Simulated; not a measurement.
## Geometry relaxation, with input and output: W16O3 (part 1 of 3)

- system: W16O3 (slab, 19 atoms in the cell)
- method: DFT PBE+D3(BJ), scalar-relativistic, plane waves, PAW, no spin polarisation

The structure derives from an entry of the Crystallography Open Database. The input holds or restrains some coordinates. It belongs to a series of runs on one base structure; here: 1 O3 a cell, donor, over a bridge W-W site. Figures and captions count atoms from 1; the log counts them from 0 in places.

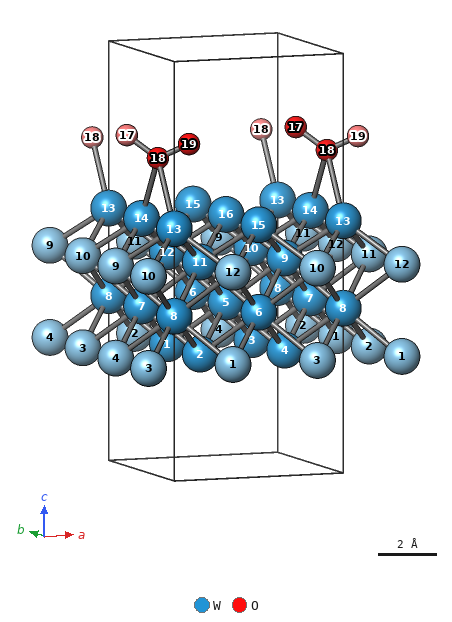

*The input geometry (ball-and-stick view of the cell of the calculation, with the vacuum cut short, seen slightly off an axis; neighbours outside the cell are drawn fainter; atoms are numbered from 1 in the order of the input). An atom can appear more than once, as a periodic image.*

Near neighbours in the periodic cell (some may lie outside the picture): W has 4 W at 2.65 to 2.74 Å; W has 8 W at 2.65 to 2.78 Å; W has 1 O at 2.79 Å and 4 W at 2.65 Å; O has 1 O at 1.23 to 1.36 Å; O has 2 O at 1.23 to 1.36 Å and 2 W at 2.79 Å.

Input file
```yaml
crystal:
  lattice:
    - [6.3187499463, 0.0, 0.0]
    - [0.0, 6.3187499463, 0.0]
    - [0.0, 0.0, 23.5150624597]
  atoms:
    - { symbol: W, position: [0.25, 0.75, 0.340207474] }
    - { symbol: W, position: [0.25, 0.25, 0.340207474] }
    - { symbol: W, position: [0.75, 0.75, 0.340207474] }
    - { symbol: W, position: [0.75, 0.25, 0.340207474] }
    - { symbol: W, position: [0.5, 0.5, 0.4073851602] }
    - { symbol: W, position: [0.5, 0.0, 0.4073851602] }
    - { symbol: W, position: [0.0, 0.5, 0.4073851602] }
    - { symbol: W, position: [0.0, 0.0, 0.4073851602] }
    - { symbol: W, position: [0.75, 0.25, 0.4777960539] }
    - { symbol: W, position: [0.75, 0.75, 0.4777960539] }
    - { symbol: W, position: [0.25, 0.25, 0.4777960539] }
    - { symbol: W, position: [0.25, 0.75, 0.4777960539] }
    - { symbol: W, position: [0.0, 0.0, 0.5381046722] }
    - { symbol: W, position: [0.0, 0.5, 0.5381046722] }
    - { symbol: W, position: [0.5, 0.0, 0.5381046722] }
    - { symbol: W, position: [0.5, 0.5, 0.5381046722] }
    - { symbol: O, position: [-0.1443989848, 0.3519459001, 0.668914446] }
    - { symbol: O, position: [0.0, 0.25, 0.635914321] }
    - { symbol: O, position: [0.1443989848, 0.1480540999, 0.6582744572] }
basis:
  ecutwfc: 420
kpoints:
  mp_grid: { grid: [3, 3, 1] }
hamiltonian:
  xc: pbe
  dispersion: d3bj
scf:
  occupations: { method: gaussian, width: 0.1 }
output:
  forces: true
  eigenvalues: true
relax:
  adjacent_minimum: "off"
  f_tol: 0.04
  max_steps: 100
  constraints: [{ sites: [0, 1, 2, 3, 4, 5, 6, 7] }]
efield:
  axis: 3
  dipole_correction: true
  ramp_width: 0.04
```

Run on 4 threads of Intel Xeon @ 2.50GHz (Skylake/Cascade Lake), 189 GiB of memory available, shared host.

Run as:
```bash
dft run input.yaml --threads 4 --pin off --max-ram 10240MiB --backend cpu --events-out ev --progress --plain --runs-dir out
```

Output
```
Engine: dft, x86_64-unknown-linux-gnu
Pseudopotentials: kind: paw
Pseudopotential: W, paw, valence charge 14, recommended cutoff 420 eV (normal), W.paw
Pseudopotential: O, paw, valence charge 6, recommended cutoff 420 eV (normal), O.paw
Functional definition: PBE
  parameter kappa = 0.804
  parameter beta = 0.06672455060314922
  exchange = pbe_x(kappa = kappa, mu = beta*pi^2/3)
  correlation = pbe_c(beta = beta)
Crystal: 19 atoms, lattice volume = 938.877 Å³
Basis set: ecut = 420 eV, 18411 PW (Γ), exchange–correlation on 90×90×320 points (8 copies of the dense FFT grid, shifted against one another)
Bands: 146, of which v1, the nominal top of the filled ones, is band 121 counted from 1 (120 counted from 0)
Symmetry: 1 space group operations
Space group: P1 (ITA 1), of the structure as read, at distance tolerance 9.8e-5 Å
k-points: 5 of 9 (time reversal used)
Non-local potential: W, projectors of the file, l = 0: 3, l = 1: 2, l = 2: 2, l = 3: 1
Non-local potential: O, projectors of the file, l = 0: 2, l = 1: 2, l = 2: 1
PAW form: soft (Blöchl's): semilocal exchange-correlation on the pseudo side does not see the compensation charge
PAW one-centre angular grid: W, 590 points (default); XC on 64 Gauss nodes
PAW one-centre angular grid: O, 110 points (default); XC on 64 Gauss nodes
Initial density: superposition of atomic densities (neutral atoms: chi_scale 0, normalization atom), corrected by the library's trained network
Initial wavefunctions: pseudopotential atomic-orbital guess
Functional: x = pbe(κ = 0.804, μ = 0.2195149727645171), c = pbe(β = 0.06672455060314922)
SCF iter   1: F=—  HF=-167837.917214 eV  |F-HF|=—  |Δ(HF+E_count)|=         —  Δρ=8.55e-3  dr2=1.79e0  ethr=1.77e-3  p=-0.277 e·Å  D=-5.34e-2 V/Å  ΔV_dip=1.26 eV  dr2_dipole=2.46e-1  V_vac-E_F(+/−)=5.87/4.61 eV  ⟨swp⟩=10.2  Hψ=3827  notcnv=0
efield: sawtooth ramp at fractional position 0.9846 (placed from the atoms, in the widest stretch of the axis that holds none; the zero of the levels goes with the place), width 0.0400; the density the first Hamiltonian is built on has a dipole p = -0.277 e·Å; the dipole correction subtracts the counter field D = -5.34e-2 V/Å, which shifts the + side's vacuum level by +1.26 eV against the − side's; the planar-averaged density in the ramp window peaks in size at 4.0e-5 e/Å³
preconditioner: auto → LDOS  [metal: Δε(μ)=0.053 eV  Ē_g=4.667 eV  σ=0.100 eV  W_gap=0.29  n_scr=156 (ndim 8)  ℏωp=12.7 eV  f_vac=0.598  D(μ)=23.88/eV (n_scr^D=156)  β→1.0]
SCF iter   2: F=—  HF=-167837.708073 eV  |F-HF|=—  |Δ(HF+E_count)|=   2.09e-1  Δρ=4.23e-3  dr2=4.05e-1  ethr=7.40e-4  p=-0.383 e·Å  D=-7.38e-2 V/Å  ΔV_dip=1.73 eV  dr2_dipole=2.39e-3  V_vac-E_F(+/−)=6.00/4.27 eV  ⟨swp⟩=2.4  Hψ=1153  notcnv=0  defer=78
SCF iter   3: F=—  HF=-167837.745585 eV  |F-HF|=—  |Δ(HF+E_count)|=   3.75e-2  Δρ=2.64e-3  dr2=2.06e-1  ethr=1.67e-4  p=-0.397 e·Å  D=-7.65e-2 V/Å  ΔV_dip=1.80 eV  dr2_dipole=2.21e-5  V_vac-E_F(+/−)=6.03/4.23 eV  ⟨swp⟩=2.0  Hψ=987  notcnv=0  defer=78
SCF iter   4: F=—  HF=-167837.733567 eV  |F-HF|=—  |Δ(HF+E_count)|=   1.20e-2  Δρ=1.89e-3  dr2=3.47e-2  ethr=8.49e-5  p=-0.398 e·Å  D=-7.68e-2 V/Å  ΔV_dip=1.81 eV  dr2_dipole=2.02e-3  V_vac-E_F(+/−)=6.03/4.22 eV  ⟨swp⟩=2.0  Hψ=868  notcnv=0  defer=78
SCF iter   5: F=—  HF=-167837.732152 eV  |F-HF|=—  |Δ(HF+E_count)|=   1.42e-3  Δρ=1.50e-3  dr2=1.79e-2  ethr=1.43e-5  p=-0.404 e·Å  D=-7.78e-2 V/Å  ΔV_dip=1.83 eV  dr2_dipole=1.07e-4  V_vac-E_F(+/−)=6.03/4.20 eV  ⟨swp⟩=1.6  Hψ=840  notcnv=0  defer=77
SCF iter   6: F=—  HF=-167837.733199 eV  |F-HF|=—  |Δ(HF+E_count)|=   1.05e-3  Δρ=1.02e-3  dr2=8.77e-3  ethr=7.38e-6  p=-0.405 e·Å  D=-7.80e-2 V/Å  ΔV_dip=1.83 eV  dr2_dipole=1.16e-4  V_vac-E_F(+/−)=6.03/4.20 eV  ⟨swp⟩=2.0  Hψ=908  notcnv=0  defer=77
SCF iter   7: F=—  HF=-167837.734455 eV  |F-HF|=—  |Δ(HF+E_count)|=   1.26e-3  Δρ=5.67e-4  dr2=3.92e-3  ethr=3.62e-6  p=-0.408 e·Å  D=-7.86e-2 V/Å  ΔV_dip=1.85 eV  dr2_dipole=1.02e-4  V_vac-E_F(+/−)=6.04/4.19 eV  ⟨swp⟩=2.0  Hψ=932  notcnv=0  defer=77
SCF iter   8: F=—  HF=-167837.734899 eV  |F-HF|=—  |Δ(HF+E_count)|=   4.44e-4  Δρ=2.86e-4  dr2=1.09e-3  ethr=1.62e-6  p=-0.409 e·Å  D=-7.88e-2 V/Å  ΔV_dip=1.85 eV  dr2_dipole=7.10e-5  V_vac-E_F(+/−)=6.05/4.20 eV  ⟨swp⟩=2.2  Hψ=946  notcnv=0  defer=77
SCF iter   9: F=—  HF=-167837.735026 eV  |F-HF|=—  |Δ(HF+E_count)|=   1.28e-4  Δρ=2.01e-4  dr2=4.92e-4  ethr=4.51e-7  p=-0.409 e·Å  D=-7.89e-2 V/Å  ΔV_dip=1.85 eV  dr2_dipole=9.30e-6  V_vac-E_F(+/−)=6.05/4.20 eV  ⟨swp⟩=2.2  Hψ=919  notcnv=0  defer=77
SCF iter  10: F=—  HF=-167837.735106 eV  |F-HF|=—  |Δ(HF+E_count)|=   7.91e-5  Δρ=1.41e-4  dr2=2.10e-4  ethr=2.03e-7  p=-0.410 e·Å  D=-7.90e-2 V/Å  ΔV_dip=1.86 eV  dr2_dipole=1.99e-6  V_vac-E_F(+/−)=6.06/4.20 eV  ⟨swp⟩=2.0  Hψ=909  notcnv=0  defer=77
SCF iter  11: F=—  HF=-167837.735185 eV  |F-HF|=—  |Δ(HF+E_count)|=   7.99e-5  Δρ=8.45e-5  dr2=8.14e-5  ethr=8.67e-8  p=-0.410 e·Å  D=-7.91e-2 V/Å  ΔV_dip=1.86 eV  dr2_dipole=8.59e-7  V_vac-E_F(+/−)=6.06/4.20 eV  ⟨swp⟩=2.0  Hψ=926  notcnv=0  defer=77
SCF iter  12: F=-167837.735227 eV  HF=-167837.735223 eV  |F-HF|=4.53e-6  |Δ(HF+E_count)|=   3.71e-5  Δρ=4.71e-5  dr2=3.00e-5  ethr=1.65e-8  p=-0.411 e·Å  D=-7.91e-2 V/Å  ΔV_dip=1.86 eV  dr2_dipole=1.46e-6  V_vac-E_F(+/−)=6.06/4.20 eV  ⟨swp⟩=32.0  Hψ=3948  notcnv=0
SCF 1 converged in 12 iterations: F = -167837.735227 eV  dr2 = 3.00e-5
  greatest PAW one-centre occupation: 1.000 electrons in one spin orbital (limit 2), on the W atom at site 6 (counted from 0), in its partial waves of l = 0
relax step   1: F+E_penalty+E_count = -167837.73522710 eV  Δ(F+E_penalty+E_count) = +0.000e0 eV  max|allowed force component| = 2.718e0 eV/Å  Δτ_max = 0.0000 Å  (12 SCF iters, dr2 threshold 4.00e-5 eV, accepted)
Initial density: handed on by an earlier stage of this run
Initial wavefunctions: those handed on with the density
iter 1 solved again at ethr=1.78e-3 eV; its pass at ethr=3.10e-3 eV (dr2=4.31e0 eV) is discarded
SCF iter   1: F=—  HF=-167838.491607 eV  |F-HF|=—  |Δ(HF+E_count)|=         —  Δρ=1.96e-2  dr2=4.35e0  ethr=1.78e-3  p=-0.411 e·Å  D=-7.91e-2 V/Å  ΔV_dip=1.86 eV  dr2_dipole=1.08e0  V_vac-E_F(+/−)=6.08/4.22 eV  ⟨swp⟩=1.0  Hψ=2619  notcnv=0  defer=47
efield: sawtooth ramp at fractional position 0.9846 (handed on by an earlier solve), width 0.0400; the density the first Hamiltonian is built on has a dipole p = -0.411 e·Å; the dipole correction subtracts the counter field D = -7.91e-2 V/Å, which shifts the + side's vacuum level by +1.86 eV against the − side's; the planar-averaged density in the ramp window peaks in size at 3.1e-6 e/Å³
preconditioner: auto → LDOS  [metal: Δε(μ)=0.040 eV  Ē_g=4.598 eV  σ=0.100 eV  W_gap=0.22  n_scr=156 (ndim 8)  ℏωp=12.7 eV  f_vac=0.599  D(μ)=15.55/eV (n_scr^D=84)  β→1.0]
SCF iter   2: F=—  HF=-167838.307905 eV  |F-HF|=—  |Δ(HF+E_count)|=   1.84e-1  Δρ=8.09e-3  dr2=1.89e0  ethr=1.78e-3  p=-0.441 e·Å  D=-8.49e-2 V/Å  ΔV_dip=2.00 eV  dr2_dipole=2.69e-1  V_vac-E_F(+/−)=6.18/4.18 eV  ⟨swp⟩=2.0  Hψ=985  notcnv=0  defer=47
SCF iter   3: F=—  HF=-167838.305988 eV  |F-HF|=—  |Δ(HF+E_count)|=   1.92e-3  Δρ=3.56e-3  dr2=4.20e-1  ethr=7.82e-4  p=-0.421 e·Å  D=-8.12e-2 V/Å  ΔV_dip=1.91 eV  dr2_dipole=2.29e-2  V_vac-E_F(+/−)=6.08/4.17 eV  ⟨swp⟩=2.0  Hψ=1162  notcnv=0  defer=70
SCF iter   4: F=—  HF=-167838.283139 eV  |F-HF|=—  |Δ(HF+E_count)|=   2.28e-2  Δρ=1.88e-3  dr2=3.72e-2  ethr=1.74e-4  p=-0.422 e·Å  D=-8.13e-2 V/Å  ΔV_dip=1.91 eV  dr2_dipole=4.87e-3  V_vac-E_F(+/−)=6.10/4.19 eV  ⟨swp⟩=2.0  Hψ=905  notcnv=0  defer=70
SCF iter   5: F=—  HF=-167838.281267 eV  |F-HF|=—  |Δ(HF+E_count)|=   1.87e-3  Δρ=1.38e-3  dr2=2.13e-2  ethr=1.54e-5  p=-0.427 e·Å  D=-8.22e-2 V/Å  ΔV_dip=1.93 eV  dr2_dipole=1.88e-7  V_vac-E_F(+/−)=6.12/4.18 eV  ⟨swp⟩=2.4  Hψ=977  notcnv=0  defer=70
SCF iter   6: F=—  HF=-167838.281126 eV  |F-HF|=—  |Δ(HF+E_count)|=   1.41e-4  Δρ=8.57e-4  dr2=6.51e-3  ethr=8.79e-6  p=-0.427 e·Å  D=-8.23e-2 V/Å  ΔV_dip=1.94 eV  dr2_dipole=7.31e-6  V_vac-E_F(+/−)=6.12/4.19 eV  ⟨swp⟩=2.0  Hψ=966  notcnv=0  defer=70
SCF iter   7: F=—  HF=-167838.282315 eV  |F-HF|=—  |Δ(HF+E_count)|=   1.19e-3  Δρ=4.35e-4  dr2=3.22e-3  ethr=2.69e-6  p=-0.430 e·Å  D=-8.28e-2 V/Å  ΔV_dip=1.95 eV  dr2_dipole=6.92e-5  V_vac-E_F(+/−)=6.13/4.18 eV  ⟨swp⟩=2.0  Hψ=939  notcnv=0  defer=70
SCF iter   8: F=—  HF=-167838.282539 eV  |F-HF|=—  |Δ(HF+E_count)|=   2.24e-4  Δρ=1.32e-4  dr2=2.76e-4  ethr=1.33e-6  p=-0.430 e·Å  D=-8.29e-2 V/Å  ΔV_dip=1.95 eV  dr2_dipole=5.73e-6  V_vac-E_F(+/−)=6.14/4.19 eV  ⟨swp⟩=3.0  Hψ=975  notcnv=0  defer=70
SCF iter   9: F=—  HF=-167838.282812 eV  |F-HF|=—  |Δ(HF+E_count)|=   2.72e-4  Δρ=5.87e-5  dr2=4.17e-5  ethr=1.14e-7  p=-0.430 e·Å  D=-8.30e-2 V/Å  ΔV_dip=1.95 eV  dr2_dipole=9.20e-7  V_vac-E_F(+/−)=6.14/4.19 eV  ⟨swp⟩=3.0  Hψ=1150  notcnv=0  defer=70
SCF iter  10: F=—  HF=-167838.282913 eV  |F-HF|=—  |Δ(HF+E_count)|=   1.01e-4  Δρ=2.18e-5  dr2=7.88e-6  ethr=1.72e-8  p=-0.431 e·Å  D=-8.30e-2 V/Å  ΔV_dip=1.95 eV  dr2_dipole=1.35e-9  V_vac-E_F(+/−)=6.14/4.19 eV  ⟨swp⟩=19.8  Hψ=3435  notcnv=0
SCF iter  11: F=-167838.282921 eV  HF=-167838.282916 eV  |F-HF|=4.88e-6  |Δ(HF+E_count)|=   3.04e-6  Δρ=1.38e-5  dr2=2.53e-6  ethr=3.26e-9  p=-0.431 e·Å  D=-8.30e-2 V/Å  ΔV_dip=1.95 eV  dr2_dipole=3.11e-8  V_vac-E_F(+/−)=6.14/4.19 eV  ⟨swp⟩=2.2  Hψ=1933  notcnv=0
SCF 2 converged in 11 iterations: F = -167838.282921 eV  dr2 = 2.53e-6
[... from here on the iterations of each SCF are left out, up to the last one ...]
relax step   2: F+E_penalty+E_count = -167838.28292056 eV  Δ(F+E_penalty+E_count) = -5.477e-1 eV  max|allowed force component| = 2.267e0 eV/Å  Δτ_max = 0.1946 Å  (11 SCF iters, dr2 threshold 1.00e-4 eV, accepted)
[... from here on the SCF iterations and repeated set-up lines of each step are left out, up to the last step ...]
SCF 3 converged in 8 iterations: F = -167838.932405 eV  dr2 = 1.74e-5
relax step   3: F+E_penalty+E_count = -167838.93240510 eV  Δ(F+E_penalty+E_count) = -6.495e-1 eV  max|allowed force component| = 2.116e0 eV/Å  Δτ_max = 0.1950 Å  (8 SCF iters, dr2 threshold 1.00e-4 eV, accepted)
SCF 4 converged in 6 iterations: F = -167839.684515 eV  dr2 = 7.06e-5
relax step   4: F+E_penalty+E_count = -167839.68451546 eV  Δ(F+E_penalty+E_count) = -7.521e-1 eV  max|allowed force component| = 2.241e0 eV/Å  Δτ_max = 0.1971 Å  (6 SCF iters, dr2 threshold 1.00e-4 eV, accepted)
SCF 5 converged in 6 iterations: F = -167840.371970 eV  dr2 = 9.11e-6
relax step   5: F+E_penalty+E_count = -167840.37197035 eV  Δ(F+E_penalty+E_count) = -6.875e-1 eV  max|allowed force component| = 2.217e0 eV/Å  Δτ_max = 0.1946 Å  (6 SCF iters, dr2 threshold 1.00e-4 eV, accepted)
SCF 6 converged in 6 iterations: F = -167840.933326 eV  dr2 = 1.95e-5
relax step   6: F+E_penalty+E_count = -167840.93332626 eV  Δ(F+E_penalty+E_count) = -5.614e-1 eV  max|allowed force component| = 2.663e0 eV/Å  Δτ_max = 0.1907 Å  (6 SCF iters, dr2 threshold 1.00e-4 eV, accepted)
SCF 7 converged in 8 iterations: F = -167842.020799 eV  dr2 = 1.00e-5
relax step   7: F+E_penalty+E_count = -167842.02079927 eV  Δ(F+E_penalty+E_count) = -1.087e0 eV  max|allowed force component| = 4.531e0 eV/Å  Δτ_max = 0.1998 Å  (8 SCF iters, dr2 threshold 1.00e-4 eV, accepted)
SCF 8 converged in 8 iterations: F = -167843.453437 eV  dr2 = 4.33e-6
relax step   8: F+E_penalty+E_count = -167843.45343664 eV  Δ(F+E_penalty+E_count) = -1.433e0 eV  max|allowed force component| = 2.672e0 eV/Å  Δτ_max = 0.1950 Å  (8 SCF iters, dr2 threshold 1.00e-4 eV, accepted)
SCF 9 converged in 7 iterations: F = -167844.251191 eV  dr2 = 2.27e-5
relax step   9: F+E_penalty+E_count = -167844.25119082 eV  Δ(F+E_penalty+E_count) = -7.978e-1 eV  max|allowed force component| = 1.731e0 eV/Å  Δτ_max = 0.1950 Å  (7 SCF iters, dr2 threshold 1.00e-4 eV, accepted)
SCF 10 converged in 7 iterations: F = -167844.616625 eV  dr2 = 1.21e-5
relax step  10: F+E_penalty+E_count = -167844.61662470 eV  Δ(F+E_penalty+E_count) = -3.654e-1 eV  max|allowed force component| = 1.404e0 eV/Å  Δτ_max = 0.2000 Å  (7 SCF iters, dr2 threshold 1.00e-4 eV, accepted)
SCF 11 converged in 7 iterations: F = -167845.021220 eV  dr2 = 6.25e-6
relax step  11: F+E_penalty+E_count = -167845.02122023 eV  Δ(F+E_penalty+E_count) = -4.046e-1 eV  max|allowed force component| = 8.553e-1 eV/Å  Δτ_max = 0.1931 Å  (7 SCF iters, dr2 threshold 1.00e-4 eV, accepted)
SCF 12 converged in 6 iterations: F = -167845.314665 eV  dr2 = 4.23e-5
relax step  12: F+E_penalty+E_count = -167845.31466498 eV  Δ(F+E_penalty+E_count) = -2.934e-1 eV  max|allowed force component| = 8.552e-1 eV/Å  Δτ_max = 0.2000 Å  (6 SCF iters, dr2 threshold 1.00e-4 eV, accepted)
SCF 13 converged in 6 iterations: F = -167845.626515 eV  dr2 = 7.65e-5
relax step  13: F+E_penalty+E_count = -167845.62651478 eV  Δ(F+E_penalty+E_count) = -3.118e-1 eV  max|allowed force component| = 1.042e0 eV/Å  Δτ_max = 0.1917 Å  (6 SCF iters, dr2 threshold 1.00e-4 eV, accepted)
SCF 14 converged in 6 iterations: F = -167846.004817 eV  dr2 = 8.17e-5
relax step  14: F+E_penalty+E_count = -167846.00481679 eV  Δ(F+E_penalty+E_count) = -3.783e-1 eV  max|allowed force component| = 1.323e0 eV/Å  Δτ_max = 0.1942 Å  (6 SCF iters, dr2 threshold 1.00e-4 eV, accepted)
SCF 15 converged in 10 iterations: F = -167846.788238 eV  dr2 = 8.35e-7
relax step  15: F+E_penalty+E_count = -167846.78823772 eV  Δ(F+E_penalty+E_count) = -7.834e-1 eV  max|allowed force component| = 3.866e0 eV/Å  Δτ_max = 0.1948 Å  (10 SCF iters, dr2 threshold 1.00e-4 eV, accepted)
SCF 16 converged in 9 iterations: F = -167848.585518 eV  dr2 = 2.76e-6
relax step  16: F+E_penalty+E_count = -167848.58551817 eV  Δ(F+E_penalty+E_count) = -1.797e0 eV  max|allowed force component| = 3.350e0 eV/Å  Δτ_max = 0.1983 Å  (9 SCF iters, dr2 threshold 1.00e-4 eV, accepted)
SCF 17 converged in 7 iterations: F = -167849.569156 eV  dr2 = 6.32e-5
relax step  17: F+E_penalty+E_count = -167849.56915641 eV  Δ(F+E_penalty+E_count) = -9.836e-1 eV  max|allowed force component| = 2.722e0 eV/Å  Δτ_max = 0.1981 Å  (7 SCF iters, dr2 threshold 1.00e-4 eV, accepted)
SCF 18 converged in 6 iterations: F = -167849.977740 eV  dr2 = 8.90e-5
relax step  18: F+E_penalty+E_count = -167849.97774013 eV  Δ(F+E_penalty+E_count) = -4.086e-1 eV  max|allowed force component| = 5.524e-1 eV/Å  Δτ_max = 0.1948 Å  (6 SCF iters, dr2 threshold 1.00e-4 eV, accepted)
SCF 19 converged in 7 iterations: F = -167850.167597 eV  dr2 = 6.66e-6
relax step  19: F+E_penalty+E_count = -167850.16759738 eV  Δ(F+E_penalty+E_count) = -1.899e-1 eV  max|allowed force component| = 5.131e-1 eV/Å  Δτ_max = 0.1949 Å  (7 SCF iters, dr2 threshold 1.91e-5 eV, accepted)
SCF 20 converged in 7 iterations: F = -167850.206871 eV  dr2 = 3.54e-6
relax step  20: F+E_penalty+E_count = -167850.20687120 eV  Δ(F+E_penalty+E_count) = -3.927e-2 eV  max|allowed force component| = 3.238e-1 eV/Å  Δτ_max = 0.2000 Å  (7 SCF iters, dr2 threshold 1.65e-5 eV, accepted)
SCF 21 converged in 5 iterations: F = -167850.233473 eV  dr2 = 1.85e-5
relax step  21: F+E_penalty+E_count = -167850.23347335 eV  Δ(F+E_penalty+E_count) = -2.660e-2 eV  max|allowed force component| = 2.064e-1 eV/Å  Δτ_max = 0.1084 Å  (5 SCF iters, dr2 threshold 4.18e-5 eV, accepted)
SCF 22 converged in 5 iterations: F = -167850.237132 eV  dr2 = 3.62e-6
relax step  22: F+E_penalty+E_count = -167850.23713164 eV  Δ(F+E_penalty+E_count) = -3.658e-3 eV  max|allowed force component| = 9.805e-2 eV/Å  Δτ_max = 0.0611 Å  (5 SCF iters, dr2 threshold 1.70e-5 eV, accepted)
SCF 23 converged in 6 iterations: F = -167850.238226 eV  dr2 = 1.82e-6
relax step  23: F+E_penalty+E_count = -167850.23822581 eV  Δ(F+E_penalty+E_count) = -1.094e-3 eV  max|allowed force component| = 9.020e-2 eV/Å  Δτ_max = 0.0372 Å  (6 SCF iters, dr2 threshold 2.17e-6 eV, accepted)
SCF 24 converged in 6 iterations: F = -167850.239089 eV  dr2 = 2.71e-7
relax step  24: F+E_penalty+E_count = -167850.23908886 eV  Δ(F+E_penalty+E_count) = -8.631e-4 eV  max|allowed force component| = 8.812e-2 eV/Å  Δτ_max = 0.0617 Å  (6 SCF iters, dr2 threshold 1.84e-6 eV, accepted)
SCF 25 converged in 4 iterations: F = -167850.239717 eV  dr2 = 2.65e-6
relax step  25: F+E_penalty+E_count = -167850.23971710 eV  Δ(F+E_penalty+E_count) = -6.282e-4 eV  max|allowed force component| = 1.612e-1 eV/Å  Δτ_max = 0.0132 Å  (4 SCF iters, dr2 threshold 6.57e-6 eV, accepted)
SCF 26 converged in 4 iterations: F = -167850.240151 eV  dr2 = 2.16e-6
relax step  26: F+E_penalty+E_count = -167850.24015089 eV  Δ(F+E_penalty+E_count) = -4.338e-4 eV  max|allowed force component| = 3.090e-2 eV/Å  Δτ_max = 0.0058 Å  (4 SCF iters, dr2 threshold 2.48e-5 eV, accepted)
SCF 27 converged in 3 iterations: F = -167850.240152 eV  dr2 = 6.42e-8
```

Cost: the PBE+D3(BJ) relaxation behind this (19 atoms in its input) needed 34 min of wall time on 4 threads of Intel Xeon at 2.5 GHz (Skylake/Cascade Lake). The machine was shared, so the time is rough. The program was a development build.
